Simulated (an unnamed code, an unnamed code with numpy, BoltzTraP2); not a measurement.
# WN2: polar coupling, polarons and model mobilities

Estimate the carrier mobilities of WN2 from masses, dielectric constants, phonons and deformation potentials. The cell was relaxed beforehand at this level; its volume lies 3.5 % under that of the starting entry.

Program: the unnamed code. Level of theory: DFT LDA, scalar-relativistic, plane waves, PAW. Results are calculated unless marked as measured.

### Step 1. The starting structure

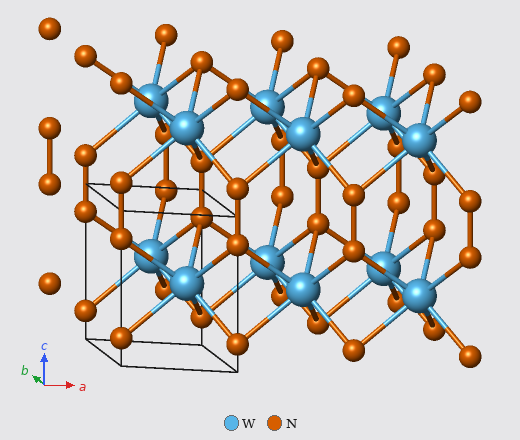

The starting structure, seen slightly off an axis (tungsten blue, nitrogen orange). 3×2×2 cells are drawn. Bonds to atoms that aren't drawn are left out. Some periodic images of atoms are drawn too.

As a file:

```cif
data_structure
_symmetry_space_group_name_H-M 'P 1'
_symmetry_Int_Tables_number 1
_cell_length_a 2.8778
_cell_length_b 2.8778
_cell_length_c 3.8673
_cell_angle_alpha 90.000
_cell_angle_beta 90.000
_cell_angle_gamma 120.000
_cell_volume 27.74
loop_
_atom_site_label
_atom_site_type_symbol
_atom_site_fract_x
_atom_site_fract_y
_atom_site_fract_z
_atom_site_occupancy
W1 W 0.66667 0.33333 0.50000 1
N2 N 0.00000 0.00000 0.81950 1
N3 N 0.00000 0.00000 0.18050 1
```

### Step 2. Tight relaxation

The runs that follow take small differences, which need a base closer to rest than an ordinary relaxation gives.

Contents of input.yaml:

```yaml
crystal:
  lattice:
    - [2.8778185699, 0.0, 0.0]
    - [-1.438909285, 2.492263989, 0.0]
    - [0.0, 0.0, 3.8672993846]
  atoms:
    - { symbol: W, position: [0.6666666667, 0.3333333333, 0.5] }
    - { symbol: "N", position: [0.0, 0.0, 0.8195014439] }
    - { symbol: "N", position: [0.0, 0.0, 0.1804985561] }
kpoints:
  mp_grid: { grid: [12, 12, 8] }
hamiltonian:
  xc: lda
scf:
  occupations: { method: fixed }
output:
  forces: true
  stress: true
  eigenvalues: true
relax:
  adjacent_minimum: "off"
  f_tol: 0.001
  max_steps: 60
  cell: { stress_tol: 0.01 }
```

Command:

```console
$ dft run input.yaml --threads 2 --pin off --max-ram 5120MiB --backend cpu --events-out ev --progress --plain --runs-dir out
```

Numbers of over 12 decimals in the logs are rounded to 6 here.

What it wrote:

```text
Engine: dft, aarch64-unknown-linux-gnu
Pseudopotentials: kind: paw
Pseudopotential: W, paw, valence charge 14, recommended cutoff 420 eV (normal), W.paw
Pseudopotential: N, paw, valence charge 5, recommended cutoff 420 eV (normal), N.paw
Functional definition: SPW92
  exchange = slater_x
  correlation = pw_c
Crystal: 3 atoms, lattice volume = 27.737 Å³
Basis set: ecut = 420 eV, 529 PW (Γ)
[...]
F+E_penalty+E_count = -10879.19570591 eV   max|allowed force component| = 2.971e-6 eV/Å   (the final SCF, on the basis selected at the relaxed cell)
  cell:  # Å, volume = 27.7371 Å³
    - [2.877829, 2.8867654402425083e-11, 0.0]
    - [-1.438914, 2.492273, 0.0]
    - [0.0, 0.0, 3.867240]
  atoms:
    - { symbol: W, position: [0.666667, 0.333333, 0.500000] }
    - { symbol: N, position: [-2.4671622770704488e-17, 0, 0.819512] }
    - { symbol: N, position: [-2.4671622770704488e-17, 0, 0.180488] }
[key lines of the parts left out:]
SCF converged after 5 iterations
Free energy (F): -10879.195706 eV
Fermi energy:    18.166896 eV
P = ⅓ Tr σ = 0.0006 GPa (0.006 kbar)
```

The job ended after 16 s (2 threads of Arm Neoverse V2, shared host; peak memory 0.34 GiB).

Little changed from the start: no atom moved by 0.005 Å and no cell edge by 0.1 %.

Numbers from this step:

```
free energy                         : -10879.1957 eV
pressure                            : 6.42e-4 GPa
energy per atom                     : -3626.3986 eV
volume per atom                     : 9.246 Å³
VBM k                               : 0.3333, 0.3333, -0.5
CBM k                               : 0.25, 0.25, -0.5
gap on the ground-state mesh        : 1.259 eV
direct gap on the ground-state mesh : 1.750 eV
```

### Step 3. Curvature at the band edges

Central differences along 13 directions give the curvature at each extremum. Two step lengths are used, which the caption names.

Contents of input.yaml:

```yaml
crystal:
  lattice:
    - [2.8778287656, 0.0, 0.0]
    - [-1.4389143828, 2.4922728187, 0.0]
    - [0.0, 0.0, 3.8672404181]
  atoms:
    - { symbol: W, position: [0.6666666667, 0.3333333333, 0.5] }
    - { symbol: "N", position: [0.0, 0.0, 0.8195116469] }
    - { symbol: "N", position: [0.0, 0.0, 0.1804883531] }
kpoints:
  mp_grid: { grid: [12, 12, 8] }
hamiltonian:
  xc: lda
scf:
  occupations: { method: gaussian, width: 0.01 }
  n_extra_bands: 9
output:
  eigenvalues: true
  eigenstates:
    kpoints:
      - [0.267878303, 0.267878303, -0.5]
      - [0.271542468, 0.26604622, -0.5]
      - [0.267878303, 0.271051563, -0.5]
      - [0.267878303, 0.267878303, -0.495076077]
      - [0.270469259, 0.268826659, -0.5]
      - [0.270469259, 0.264338991, -0.5]
      - [0.270469259, 0.266582825, -0.49651826]
      - [0.270469259, 0.266582825, -0.50348174]
      [... 204 more points cut here ...]
checkpoint:
  read: start.run
  write: ck
  compress: false
  write_wavefunctions: false
  write_every: 100000
```

What it wrote:

```text
[...]
Crystal: 3 atoms, lattice volume = 27.737 Å³
Basis set: ecut = 420 eV, 529 PW (Γ)
Bands: 21, of which v1, the nominal top of the filled ones, is band 12 counted from 1 (11 counted from 0)
Symmetry: 12 space group operations
[...]
k-points: 95 of 1152 (time reversal used)
[...]
--- Band table (eV; the first three rows and the last of 95) ---
  k-point 0: bands = [... 8 lower, 11.8595, 15.9933, 15.9933, 16.8155, 19.4282, 19.4282, 21.7962, 22.5388, ... 5 higher]
  k-point 1: bands = [... 8 lower, 11.9468, 15.6305, 15.6305, 16.6959, 19.7674, 19.7674, 21.8559, 22.4920, ... 5 higher]
  k-point 2: bands = [... 8 lower, 12.2037, 14.8764, 14.8764, 16.2419, 20.3385, 20.3385, 22.1240, 22.4940, ... 5 higher]
  k-point 94: bands = [... 8 lower, 11.7624, 14.2798, 14.4047, 18.1669, 19.9319, 20.0732, 22.5254, 24.0445, ... 5 higher]
[key lines of the parts left out:]
SCF converged after 6 iterations
Free energy (F): -10879.195706 eV
Fermi energy:    18.796330 eV
```

The job ended after 6.3 s (2 threads; peak memory 0.33 GiB).

Numbers from this step:

- gap: 1.225 eV
- least direct gap at the extrema: 1.765 eV

Principal masses from central differences at 0.008 and 0.03 1/Å; none where several bands meet, where no mass tensor could be fitted or where the gap at the point is too small for a parabola. Band extrema:

| band | point | k1 | k2 | k3 | valleys in the zone | degeneracy | E - E_VBM (eV) | direct gap there (eV) | m1 (m_e) | m2 (m_e) | m3 (m_e) | DOS mass of one valley (m_e) | conductivity mass (m_e) | non-parabolicity (1/eV) |
| --- | --- | --- | --- | --- | --- | --- | --- | --- | --- | --- | --- | --- | --- | --- |
| conduction | (0.27,0.27,-0.5) | 0.2679 | 0.2679 | -0.5 | 6 | 1 | 1.225 | 1.813 | 0.285 | 0.677 | 2 | 0.728 | 0.547 | - |
| conduction | Γ | 0 | 0 | 0 | 1 | 2 | 1.261 | 2.613 | - | - | - | - | - | - |
| conduction | K | 0.3333 | 0.3333 | 0 | 2 | 1 | 1.315 | 2.093 | 0.323 | 0.323 | 1.6 | 0.551 | 0.44 | - |
| valence | H | 0.3333 | 0.3333 | -0.5 | 2 | 1 | 0 | 1.765 | 0.321 | 0.489 | 0.489 | 0.425 | 0.416 | - |

The refined gap is 1.225 eV, 34 meV under the value on the ground-state mesh, which misses an extremum. Spin–orbit coupling is left out, and with these heavy atoms it can move the edges and change the masses.

### Step 4. Deformation potentials

Levels of different cells share no zero. Differences between bands need none; single edges are taken against the potential at the nuclei and a deep semicore band.

This step: DFT LDA, scalar-relativistic, plane waves, PAW (unnamed code with numpy post-processing).

This step gave:

```
modulus for uniform scaling (Voigt)     : 408.6 GPa
conduction volume potential             : -2.12 eV, from the deepest semicore band
valence volume potential                : 1.096 eV, from the deepest semicore band
longitudinal constants                  : 642, 642, 1065 GPa, along x, y and z of the run's Cartesian frame, ions relaxed
effective acoustic potentials           : 5.41, 2.32 eV, electrons and holes, as the scattering model takes them: the volume part, with a shear part where a uniaxial potential or b and d were obtained; below cubic symmetry the r.m.s. over the strain directions that were run, each counted once
bulk modulus                            : 386.9 GPa
volume deformation potential of the gap : -3.216 eV, dE_gap/dlnV
pressure coefficient of the gap         : 4 meV/GPa
```

Central differences at +-0.005; hydro per unit volume strain; mean over a degenerate set; potential at the nuclei: smooth potential under a Gaussian of 0.2 Å, mean over atoms; neither reference gives absolute potentials. Deformation, by row:

| strain | band | point | kx (Å⁻¹) | ky (Å⁻¹) | kz (Å⁻¹) | dE/d(strain), from the electrostatic potential at the nuclei (eV) | the same from the deepest semicore band (eV) | lowest branch less the mean (eV) | highest branch less the mean (eV) |
| --- | --- | --- | --- | --- | --- | --- | --- | --- | --- |
| hydro | conduction | (0.27,0.27,-0.5) | -1.17 | 0 | -0.812 | -3.591 | -2.12 | - | - |
| hydro | conduction | Γ | 0 | 0 | 0 | -0.193 | 1.278 | 0 | 0 |
| hydro | conduction | K | -1.456 | 0 | 0 | -1.277 | 0.194 | - | - |
| hydro | valence | H | -1.456 | 0 | -0.812 | -0.375 | 1.096 | - | - |
| xx | conduction | (0.27,0.27,-0.5) | -1.17 | 0 | -0.812 | 0.342 | 1.511 | - | - |
| xx | conduction | (0.27,0.27,-0.5) | -0.585 | -1.013 | -0.812 | -1 | 0.17 | - | - |
| xx | conduction | Γ | 0 | 0 | 0 | 1.95 | 3.12 | -7.518 | 7.518 |
| xx | conduction | K | -1.456 | 0 | 0 | -6.294 | -5.124 | - | - |
| xx | valence | H | -1.456 | 0 | -0.812 | -1.176 | -0.007 | - | - |
| zz | conduction | (0.27,0.27,-0.5) | -1.17 | 0 | -0.812 | -9.685 | -7.601 | - | - |
| zz | conduction | Γ | 0 | 0 | 0 | -4.5 | -2.416 | 0 | 0 |
| zz | conduction | K | -1.456 | 0 | 0 | 8.729 | 10.81 | - | - |
| zz | valence | H | -1.456 | 0 | -0.812 | 1.193 | 3.277 | - | - |

One per cent more volume, by uniform scaling, moves the gap of 1.23 eV by -32 meV.

### Step 5. Linear response at Γ

Polar scattering is set by the two dielectric constants and the longitudinal optical modes, which linear response at the zone centre gives.

This step: DFT LDA, scalar-relativistic, plane waves, PAW (unnamed code).

input.yaml, the sections that differ from step 3:

```yaml
scf:
  occupations: { method: fixed }
output:
  eigenvalues: true
phonons:
  method: dfpt
  dielectric: true
  rigid_motions: translations
# crystal, kpoints, hamiltonian: as in step 3
# checkpoint: removed
```

What it wrote:

```text
[...]
Crystal: 3 atoms, lattice volume = 27.737 Å³
Basis set: ecut = 420 eV, 529 PW (Γ), exchange–correlation on 40×40×54 points (8 copies of the dense FFT grid, shifted against one another)
Bands: 16, of which v1, the nominal top of the filled ones, is band 12 counted from 1 (11 counted from 0)
Symmetry: 12 space group operations
k-points: 320 of 1152 (irreducible under 2 space group operations, time reversal used)
[...]
optical modes at Γ + LO–TO along q̂ = [1.0000, 0.0000, 0.0000]:
      ω (cm⁻¹)  modes    IR ((D/Å)²/amu)
[...]
optical modes at Γ + LO–TO along q̂ = [0.0000, 1.0000, 0.0000]:
      ω (cm⁻¹)  modes    IR ((D/Å)²/amu)
[...]
optical modes at Γ + LO–TO along q̂ = [0.0000, 0.0000, 1.0000]:
      ω (cm⁻¹)  modes    IR ((D/Å)²/amu)
        572.38      2             0.3316
        647.15      2             0.0000
        761.22      1             0.1609
       1126.74      1             0.0000
[key lines of the parts left out:]
SCF converged after 8 iterations
Free energy (F): -10879.195707 eV
Fermi energy:    18.166898 eV
```

Run time: 68 s. Hardware: 2 threads; peak memory 0.82 GiB.

This step gave:

* point group: -6m2

ε∞:

```
14.50  0.00  0.00
 0.00 14.50  0.00
 0.00  0.00 10.93
```

ε₀ (ions relaxed, fixed cell):

```
14.54  0.00  0.00
 0.00 14.54  0.00
 0.00  0.00 10.95
```

Born charge (rows field, columns displacement) (e), principal values of the symmetric part by kind of site:

| atom | atoms with these values | low | middle | high | mean |
| --- | --- | --- | --- | --- | --- |
| W1 | 1 | -0.4117 | 0.4180 | 0.4180 | 0.1414 |
| N2 | 2 | -0.2090 | -0.2090 | 0.2059 | -0.0707 |

In full for W1:

```
 0.4180  0.0000  0.0000
 0.0000  0.4180  0.0000
 0.0000  0.0000 -0.4117
```

Transverse modes. Lines of the infrared spectrum (strongest = 100):

| position (cm⁻¹) | label | IR intensity ((D/A)^2/amu), degenerate modes summed, relative |
| --- | --- | --- |
| 572 | E' | 100 |
| 647 | E'' | 0.0 |
| 760 | A2'' | 49 |
| 1127 | A1' | 0.0 |

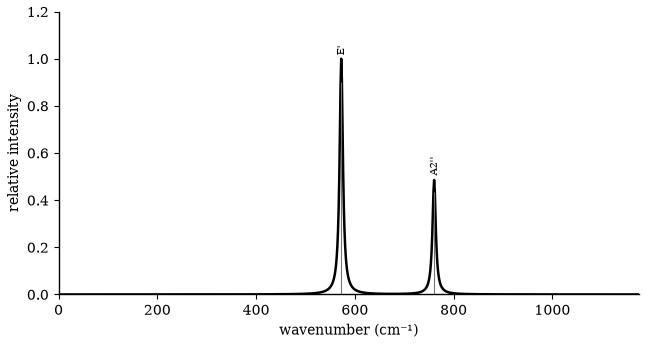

The infrared spectrum, broadened with Lorentzians of width 8 cm⁻¹; bars mark the lines.

No LO-TO term; unit eigenvectors of the mass-weighted matrix. The modes at Γ (shares of kinetic energy by element, %):

| mode | frequency (cm⁻¹) | symmetry | W % | N % |
| --- | --- | --- | --- | --- |
| 1 | 0.0 | - | 87 | 13 |
| 2 | 0.0 | - | 87 | 13 |
| 3 | 0.0 | - | 87 | 13 |
| 4 | 572.4 | E' | 13 | 87 |
| 5 | 572.4 | E' | 13 | 87 |
| 6 | 647.2 | E'' | 0 | 100 |
| 7 | 647.2 | E'' | 0 | 100 |
| 8 | 760.5 | A2'' | 13 | 87 |
| 9 | 1126.7 | A1' | 0 | 100 |

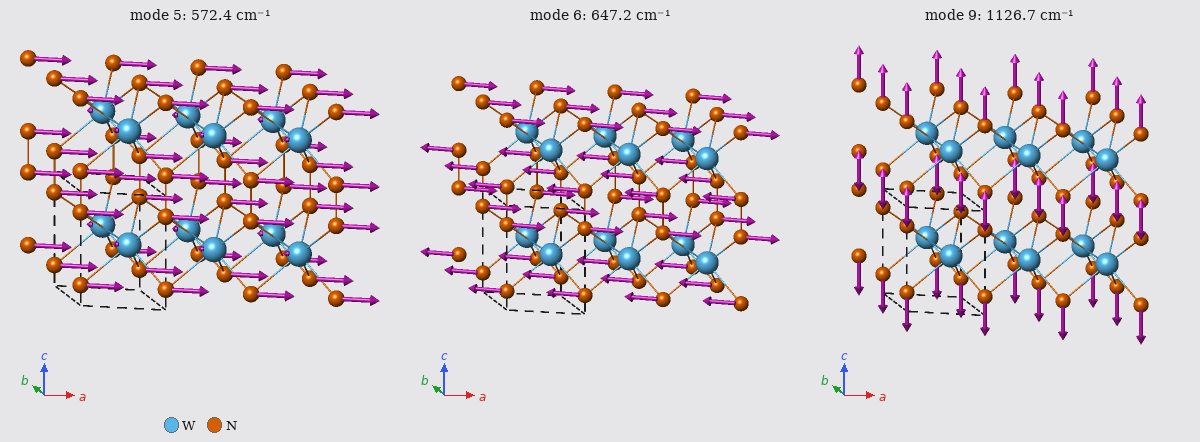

Displacement patterns of modes 5, 6 and 9 at Γ; arrows are exaggerated. Bonds to atoms that aren't drawn are left out. 3×2×2 cells are drawn. Some periodic images of atoms are drawn too.

The ions add only 0.03 to the dielectric constant, as the Born charges are small.

### Step 6. Polaron and mobility models

The masses and dielectric data now enter closed formulas: Feynman's polaron for polar coupling, and, with the potentials and the stiffness, relaxation times for acoustic, polar and impurity scattering.

This step: DFT LDA, scalar-relativistic, plane waves, PAW (unnamed code with numpy post-processing).

This step gave:

```yaml
electron_hydrogenic_level: 41.8 meV, effective-mass donor or acceptor, conductivity mass and static constant
electron_bohr_radius: 12.9 Å
hole_hydrogenic_level: 31.8 meV, effective-mass donor or acceptor, conductivity mass and static constant
hole_bohr_radius: 17 Å
froehlich_estimate_of_the_gap_shift: -0.3 meV, zero-point, weak-coupling estimate
wannier_exciton_binding: 18.2, 18.1 meV, with eps_inf and with eps_static
```

Parabolic valleys; elastic rates added, polar scattering with in-scattering (Rode's ladder). Electrons at 300 K, model:

| n = N_ionised (cm^-3) | mobility (cm²/Vs) | \|S\| (uV/K) | conductivity (S/cm) | power factor (uW/cm K²) |
| --- | --- | --- | --- | --- |
| 1.00e15 | 4290 | 1163 | 0.688 | 0.93 |
| 1.00e16 | 3540 | 981 | 5.66 | 5.46 |
| 1.00e17 | 2080 | 818 | 33.3 | 22.3 |
| 1.00e18 | 784 | 662 | 126 | 55.1 |
| 1.00e19 | 260 | 474 | 417 | 93.6 |
| 1.00e20 | 162 | 239 | 2600 | 148 |

Parabolic valleys; elastic rates added, polar scattering with in-scattering (Rode's ladder). Holes at 300 K, model:

| n = N_ionised (cm^-3) | mobility (cm²/Vs) | \|S\| (uV/K) | conductivity (S/cm) | power factor (uW/cm K²) |
| --- | --- | --- | --- | --- |
| 1.00e15 | 39200 | 1009 | 6.27 | 6.38 |
| 1.00e16 | 19000 | 845 | 30.4 | 21.7 |
| 1.00e17 | 5580 | 697 | 89.3 | 43.4 |
| 1.00e18 | 1310 | 528 | 211 | 58.8 |
| 1.00e19 | 389 | 316 | 623 | 62.3 |
| 1.00e20 | 171 | 121 | 2740 | 39.9 |

(Continued in part 2 of 2.)

[Launcher and loader lines and one remark on files are left out of these logs.]

[Logs are printed without paths, hosts, clocks, repeated set-up lines and the standing remarks that a program may print on its own settings, such as how far it seeks lower states.]

[Hosts, paths, dates, database ids (printed as entryN), source tags and the programs' standing remarks are cut or masked in the printed files.]
